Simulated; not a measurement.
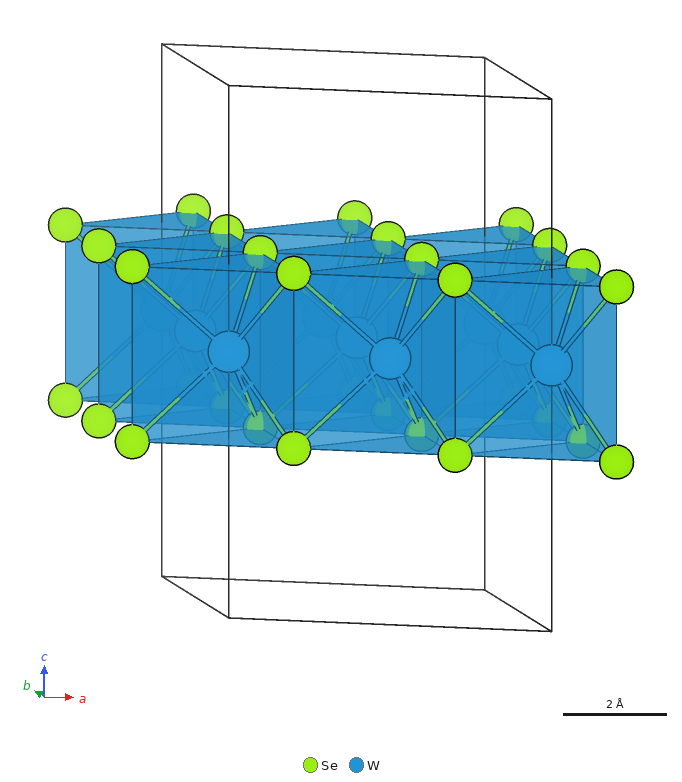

*The starting structure (polyhedral view of the 2 × 2 repeat of the cell, with the vacuum cut short, seen slightly off an axis; polyhedra are completed across the faces of the cell). An atom can appear more than once, as a periodic image.*

# Geometry relaxation of WSe₂ (part 1 of 2)

System: WSe₂ (P-6m2, 3 atoms in the cell).
Method: DFT LDA, scalar-relativistic, plane waves, PAW, no spin polarisation.

The structure was made by swapping elements on the sites of another compound; it need not be a known phase. It belongs to a series of runs on one base structure; here: Mo -> W, Te -> Se on all its sites, cell and atoms relaxed.

### Input
```yaml
crystal:
  lattice:
    - [3.3119122509, 0.0, 0.0]
    - [-1.6559561254, 2.8682001443, 0.0]
    - [0.0, 0.0, 16.7382876565]
  atoms:
    - { symbol: Se, position: [0.3333333333, 0.6666666667, 0.8975342419] }
    - { symbol: Se, position: [0.3333333333, 0.6666666667, 0.1024657581] }
    - { symbol: W, position: [0.0, 0.0, 0.0] }
basis:
  ecutwfc: 420
kpoints:
  mp_grid: { grid: [6, 6, 2] }
hamiltonian:
  xc: lda
scf:
  occupations: { method: gaussian, width: 0.1 }
output:
  forces: true
  stress: true
  eigenvalues: true
relax:
  adjacent_minimum: "off"
  f_tol: 0.05
  max_steps: 60
  cell: { stress_tol: 0.5 }
```

Hardware: 1 thread of Arm Neoverse V2, 24 GiB of memory available, shared host.

Launched with:
```bash
dft run input.yaml --threads 1 --pin off --max-ram 2560MiB --backend cpu --events-out ev --progress --plain --runs-dir out
```

### Log
```
Engine: dft, aarch64-unknown-linux-gnu
Pseudopotentials: kind: paw
Pseudopotential: Se, paw, valence charge 16, recommended cutoff 420 eV (normal), Se.paw
Pseudopotential: W, paw, valence charge 14, recommended cutoff 420 eV (normal), W.paw
Functional definition: SPW92
  exchange = slater_x
  correlation = pw_c
Crystal: 3 atoms, lattice volume = 159.001 Å³
Basis set: ecut = 420 eV, 3175 PW (Γ)
Bands: 28, of which v1, the nominal top of the filled ones, is band 23 counted from 1 (22 counted from 0)
Symmetry: 12 space group operations
Space group: P-6m2 (ITA 187), of the structure as read, at distance tolerance 5.4e-5 Å
k-points: 14 of 72 (time reversal used)
Non-local potential: Se, projectors of the file, l = 0: 2, l = 1: 2, l = 2: 3, l = 3: 1
Non-local potential: W, projectors of the file, l = 0: 3, l = 1: 2, l = 2: 2, l = 3: 1
PAW form: soft (Blöchl's): semilocal exchange-correlation on the pseudo side does not see the compensation charge
PAW frozen core: Se, regenerated for the run's functional, and the local potential with it (the file was generated under x = pbe(κ = 0.804, μ = 0.2195149727645171), c = pbe(β = 0.06672455060314922))
PAW frozen core: W, regenerated for the run's functional, and the local potential with it (the file was generated under x = pbe(κ = 0.804, μ = 0.2195149727645171), c = pbe(β = 0.06672455060314922))
PAW one-centre angular grid: Se, 590 points (default); XC on 64 Gauss nodes
PAW one-centre angular grid: W, 590 points (default); XC on 64 Gauss nodes
Initial density: superposition of atomic densities (neutral atoms: chi_scale 0, normalization atom), corrected by the library's trained network
Initial wavefunctions: pseudopotential atomic-orbital guess
Functional: x = slater, c = lda
SCF iter   1: F=—  HF=-20897.934291 eV  |F-HF|=—  |Δ(HF+E_count)|=         —  Δρ=4.24e-3  dr2=2.60e-2  ethr=1.77e-3  ⟨swp⟩=8.0  Hψ=1787  notcnv=0
preconditioner: auto → none  [insulator: Δε(μ)=1.562 eV  Ē_g=8.541 eV  σ=0.100 eV  W_gap=1.00  n_scr=16 (ndim 8)  ℏωp=12.5 eV  f_vac=0.599  D(μ)=0.00/eV (n_scr^D=0)  ε∞_Penn≈3.1]
SCF iter   2: F=—  HF=-20897.945970 eV  |F-HF|=—  |Δ(HF+E_count)|=   1.17e-2  Δρ=4.47e-3  dr2=1.09e-1  ethr=5.64e-5  ⟨swp⟩=2.1  Hψ=731  notcnv=0  defer=12
SCF iter   3: F=—  HF=-20897.933100 eV  |F-HF|=—  |Δ(HF+E_count)|=   1.29e-2  Δρ=1.90e-3  dr2=1.14e-2  ethr=5.64e-5  ⟨swp⟩=2.0  Hψ=535  notcnv=0  defer=12
SCF iter   4: F=—  HF=-20897.932364 eV  |F-HF|=—  |Δ(HF+E_count)|=   7.36e-4  Δρ=4.78e-4  dr2=3.86e-4  ethr=2.47e-5  ⟨swp⟩=1.9  Hψ=445  notcnv=0  defer=14
SCF iter   5: F=—  HF=-20897.932425 eV  |F-HF|=—  |Δ(HF+E_count)|=   6.04e-5  Δρ=7.87e-5  dr2=2.22e-5  ethr=8.39e-7  ⟨swp⟩=2.0  Hψ=494  notcnv=0  defer=14
SCF iter   6: F=—  HF=-20897.932371 eV  |F-HF|=—  |Δ(HF+E_count)|=   5.40e-5  Δρ=1.68e-5  dr2=8.24e-7  ethr=4.82e-8  ⟨swp⟩=2.1  Hψ=499  notcnv=0  defer=11
iter 7 did not close the SCF: its close was put off until two iterations running show no level that it waits for move by more than its bar (scf_convergence_deferred on its scf_iter line)
SCF iter   7: F=-20897.932371 eV  HF=-20897.932371 eV  |F-HF|=4.33e-9  |Δ(HF+E_count)|=   9.36e-8  Δρ=3.67e-6  dr2=1.37e-8  ethr=2.17e-10  ⟨swp⟩=10.6  Hψ=2080  notcnv=0
iter 8 did not close the SCF: its close was put off until two iterations running show no level that it waits for move by more than its bar (scf_convergence_deferred on its scf_iter line)
SCF iter   8: F=-20897.932371 eV  HF=-20897.932371 eV  |F-HF|=1.27e-9  |Δ(HF+E_count)|=  5.82e-10  Δρ=5.09e-7  dr2=1.06e-9  ethr=2.98e-11  ⟨swp⟩=2.4  Hψ=1398  notcnv=0
SCF iter   9: F=-20897.932371 eV  HF=-20897.932371 eV  |F-HF|=5.46e-11  |Δ(HF+E_count)|=  5.17e-10  Δρ=1.69e-7  dr2=7.74e-11  ethr=2.29e-12  ⟨swp⟩=1.0  Hψ=1134  notcnv=0
SCF 1 converged in 9 iterations: F = -20897.932371 eV  dr2 = 7.74e-11
  greatest PAW one-centre occupation: 1.000 electrons in one spin orbital (limit 2), on the W atom at site 2 (counted from 0), in its partial waves of l = 0
relax step   1: F+E_penalty+E_count = -20897.93237056 eV  Δ(F+E_penalty+E_count) = +0.000e0 eV  max|allowed force component| = 1.225e0 eV/Å  Δτ_max = 0.0000 Å  P = -3.551 GPa  Ω = 159.001 Å³  (9 SCF iters, dr2 threshold 1.00e-7 eV, accepted)
Crystal: 3 atoms, lattice volume = 150.100 Å³
Basis set: ecut = 420 eV, 2971 PW (Γ)
Initial density: handed on by an earlier stage of this run
Initial wavefunctions: those handed on with the density
iter 1 solved again at ethr=6.24e-4 eV; its pass at ethr=3.10e-3 eV (dr2=2.87e-1 eV) is discarded
SCF iter   1: F=—  HF=-20897.899506 eV  |F-HF|=—  |Δ(HF+E_count)|=         —  Δρ=8.96e-3  dr2=2.91e-1  ethr=6.24e-4  ⟨swp⟩=1.9  Hψ=2307  notcnv=0
preconditioner: auto → none  [insulator: Δε(μ)=1.514 eV  Ē_g=9.412 eV  σ=0.100 eV  W_gap=1.00  n_scr=10 (ndim 8)  ℏωp=12.9 eV  f_vac=0.615  D(μ)=0.00/eV (n_scr^D=0)  ε∞_Penn≈2.9]
SCF iter   2: F=—  HF=-20897.993129 eV  |F-HF|=—  |Δ(HF+E_count)|=   9.36e-2  Δρ=1.22e-2  dr2=8.94e-1  ethr=6.24e-4  ⟨swp⟩=3.2  Hψ=705  notcnv=0  recentre
SCF iter   3: F=—  HF=-20897.849645 eV  |F-HF|=—  |Δ(HF+E_count)|=   1.43e-1  Δρ=3.38e-3  dr2=2.23e-2  ethr=6.24e-4  ⟨swp⟩=3.0  Hψ=691  notcnv=0  defer=14
SCF iter   4: F=—  HF=-20897.844810 eV  |F-HF|=—  |Δ(HF+E_count)|=   4.84e-3  Δρ=5.58e-4  dr2=1.66e-4  ethr=4.85e-5  ⟨swp⟩=2.4  Hψ=511  notcnv=0  defer=14
SCF iter   5: F=—  HF=-20897.844773 eV  |F-HF|=—  |Δ(HF+E_count)|=   3.70e-5  Δρ=1.90e-4  dr2=5.46e-5  ethr=3.60e-7  ⟨swp⟩=3.0  Hψ=776  notcnv=0  defer=14
SCF iter   6: F=—  HF=-20897.844778 eV  |F-HF|=—  |Δ(HF+E_count)|=   5.03e-6  Δρ=4.66e-5  dr2=1.21e-6  ethr=1.19e-7  ⟨swp⟩=2.0  Hψ=495  notcnv=0  defer=14
iter 7 did not close the SCF: its close was put off until two iterations running show no level that it waits for move by more than its bar (scf_convergence_deferred on its scf_iter line)
SCF iter   7: F=-20897.844778 eV  HF=-20897.844778 eV  |F-HF|=6.97e-8  |Δ(HF+E_count)|=   5.15e-7  Δρ=1.19e-5  dr2=1.16e-7  ethr=6.52e-10  ⟨swp⟩=13.6  Hψ=2146  notcnv=0
iter 8 did not close the SCF: its close was put off until two iterations running show no level that it waits for move by more than its bar (scf_convergence_deferred on its scf_iter line)
SCF iter   8: F=-20897.844778 eV  HF=-20897.844778 eV  |F-HF|=2.67e-9  |Δ(HF+E_count)|=   2.63e-8  Δρ=1.93e-6  dr2=3.72e-9  ethr=2.51e-10  ⟨swp⟩=3.1  Hψ=1353  notcnv=0
SCF iter   9: F=-20897.844778 eV  HF=-20897.844778 eV  |F-HF|=9.09e-11  |Δ(HF+E_count)|=   1.21e-9  Δρ=2.79e-7  dr2=1.31e-10  ethr=8.10e-12  ⟨swp⟩=1.9  Hψ=1016  notcnv=0
SCF 2 converged in 9 iterations: F = -20897.844778 eV  dr2 = 1.31e-10
relax step   2: F+E_penalty+E_count = -20897.84477809 eV  Δ(F+E_penalty+E_count) = +8.759e-2 eV  max|allowed force component| = 2.161e0 eV/Å  Δτ_max = 0.1391 Å  P = +4.941 GPa  Ω = 150.100 Å³  energy of the carried Pulay correction = +7.750e-4 eV  (9 SCF iters, dr2 threshold 3.00e-7 eV, rejected (line search))
Crystal: 3 atoms, lattice volume = 152.756 Å³
Basis set: ecut = 420 eV, 3043 PW (Γ)
iter 1 solved again at ethr=2.86e-4 eV; its pass at ethr=3.10e-3 eV (dr2=1.32e-1 eV) is discarded
SCF iter   1: F=—  HF=-20898.081607 eV  |F-HF|=—  |Δ(HF+E_count)|=         —  Δρ=6.54e-3  dr2=1.31e-1  ethr=2.86e-4  ⟨swp⟩=1.9  Hψ=2156  notcnv=0
preconditioner: auto → none  [insulator: Δε(μ)=1.618 eV  Ē_g=8.961 eV  σ=0.100 eV  W_gap=1.00  n_scr=16 (ndim 8)  ℏωp=12.7 eV  f_vac=0.599  D(μ)=0.00/eV (n_scr^D=0)  ε∞_Penn≈3.0]
SCF iter   2: F=—  HF=-20898.135735 eV  |F-HF|=—  |Δ(HF+E_count)|=   5.41e-2  Δρ=9.45e-3  dr2=5.55e-1  ethr=2.85e-4  ⟨swp⟩=3.1  Hψ=678  notcnv=0  recentre
SCF iter   3: F=—  HF=-20898.061081 eV  |F-HF|=—  |Δ(HF+E_count)|=   7.47e-2  Δρ=3.09e-3  dr2=2.09e-2  ethr=2.85e-4  ⟨swp⟩=2.3  Hψ=654  notcnv=0  defer=14
SCF iter   4: F=—  HF=-20898.057062 eV  |F-HF|=—  |Δ(HF+E_count)|=   4.02e-3  Δρ=5.32e-4  dr2=2.02e-4  ethr=4.54e-5  ⟨swp⟩=2.1  Hψ=477  notcnv=0  defer=14
SCF iter   5: F=—  HF=-20898.057067 eV  |F-HF|=—  |Δ(HF+E_count)|=   4.50e-6  Δρ=1.33e-4  dr2=4.61e-5  ethr=4.39e-7  ⟨swp⟩=3.1  Hψ=745  notcnv=0  defer=14
SCF iter   6: F=—  HF=-20898.057066 eV  |F-HF|=—  |Δ(HF+E_count)|=   4.34e-7  Δρ=2.16e-5  dr2=3.10e-7  ethr=1.00e-7  ⟨swp⟩=2.1  Hψ=453  notcnv=0  defer=14
SCF iter   7: F=—  HF=-20898.057015 eV  |F-HF|=—  |Δ(HF+E_count)|=   5.12e-5  Δρ=5.64e-6  dr2=3.24e-8  ethr=6.75e-10  ⟨swp⟩=2.8  Hψ=761  notcnv=0  defer=14
SCF iter   8: F=—  HF=-20898.057015 eV  |F-HF|=—  |Δ(HF+E_count)|=   5.25e-9  Δρ=1.51e-6  dr2=4.46e-9  ethr=7.05e-11  ⟨swp⟩=2.6  Hψ=709  notcnv=0  defer=14
iter 9 did not close the SCF: its close was put off until two iterations running show no level that it waits for move by more than its bar (scf_convergence_deferred on its scf_iter line)
SCF iter   9: F=-20898.057015 eV  HF=-20898.057015 eV  |F-HF|=9.09e-11  |Δ(HF+E_count)|=   1.91e-9  Δρ=1.82e-7  dr2=6.90e-11  ethr=6.52e-12  ⟨swp⟩=12.5  Hψ=1901  notcnv=0
iter 10 did not close the SCF: its close was put off until two iterations running show no level that it waits for move by more than its bar (scf_convergence_deferred on its scf_iter line)
SCF iter  10: F=-20898.057015 eV  HF=-20898.057015 eV  |F-HF|=2.18e-11  |Δ(HF+E_count)|=  2.91e-11  Δρ=4.48e-8  dr2=7.23e-12  ethr=1.00e-12  ⟨swp⟩=2.2  Hψ=1137  notcnv=0
SCF iter  11: F=-20898.057015 eV  HF=-20898.057015 eV  |F-HF|=7.28e-12  |Δ(HF+E_count)|=  7.28e-12  Δρ=1.04e-8  dr2=2.77e-13  ethr=1.00e-12  ⟨swp⟩=1.4  Hψ=832  notcnv=0
SCF 3 converged in 11 iterations: F = -20898.057015 eV  dr2 = 2.77e-13
relax step   3: F+E_penalty+E_count = -20898.05701503 eV  Δ(F+E_penalty+E_count) = -1.246e-1 eV  max|allowed force component| = 2.653e-1 eV/Å  Δτ_max = 0.0291 Å  P = -0.696 GPa  Ω = 152.756 Å³  energy of the carried Pulay correction = +5.391e-4 eV  (11 SCF iters, accepted)
Crystal: 3 atoms, lattice volume = 151.472 Å³
Basis set: ecut = 420 eV, 2995 PW (Γ)
iter 1 solved again at ethr=6.89e-6 eV; its pass at ethr=3.10e-3 eV (dr2=3.17e-3 eV) is discarded
SCF iter   1: F=—  HF=-20898.061948 eV  |F-HF|=—  |Δ(HF+E_count)|=         —  Δρ=7.38e-4  dr2=3.07e-3  ethr=6.89e-6  ⟨swp⟩=2.3  Hψ=2020  notcnv=0
preconditioner: auto → none  [insulator: Δε(μ)=1.687 eV  Ē_g=8.988 eV  σ=0.100 eV  W_gap=1.00  n_scr=10 (ndim 8)  ℏωp=12.8 eV  f_vac=0.601  D(μ)=0.00/eV (n_scr^D=0)  ε∞_Penn≈3.0]
SCF iter   2: F=—  HF=-20898.063636 eV  |F-HF|=—  |Δ(HF+E_count)|=   1.69e-3  Δρ=1.52e-3  dr2=1.50e-2  ethr=6.66e-6  ⟨swp⟩=2.6  Hψ=600  notcnv=0  recentre
SCF iter   3: F=—  HF=-20898.061499 eV  |F-HF|=—  |Δ(HF+E_count)|=   2.14e-3  Δρ=2.20e-4  dr2=1.11e-4  ethr=6.66e-6  ⟨swp⟩=2.0  Hψ=489  notcnv=0
SCF iter   4: F=—  HF=-20898.061425 eV  |F-HF|=—  |Δ(HF+E_count)|=   7.41e-5  Δρ=4.14e-5  dr2=1.93e-6  ethr=2.42e-7  ⟨swp⟩=2.0  Hψ=518  notcnv=0
iter 5 did not close the SCF: its close was put off until two iterations running show no level that it waits for move by more than its bar (scf_convergence_deferred on its scf_iter line)
SCF iter   5: F=-20898.061425 eV  HF=-20898.061425 eV  |F-HF|=8.46e-9  |Δ(HF+E_count)|=   4.05e-7  Δρ=1.59e-5  dr2=2.27e-7  ethr=6.52e-10  ⟨swp⟩=9.4  Hψ=2021  notcnv=0
SCF iter   6: F=-20898.061425 eV  HF=-20898.061425 eV  |F-HF|=4.82e-9  |Δ(HF+E_count)|=   4.77e-8  Δρ=5.08e-6  dr2=1.70e-8  ethr=4.93e-10  ⟨swp⟩=3.0  Hψ=1455  notcnv=0
SCF 4 converged in 6 iterations: F = -20898.061425 eV  dr2 = 1.70e-8
```

Timing: the LDA cell relaxation behind this (3 atoms in its input) took 28 s of wall time on one thread of Arm Neoverse V2. The machine was shared with other jobs. The program was a development build.
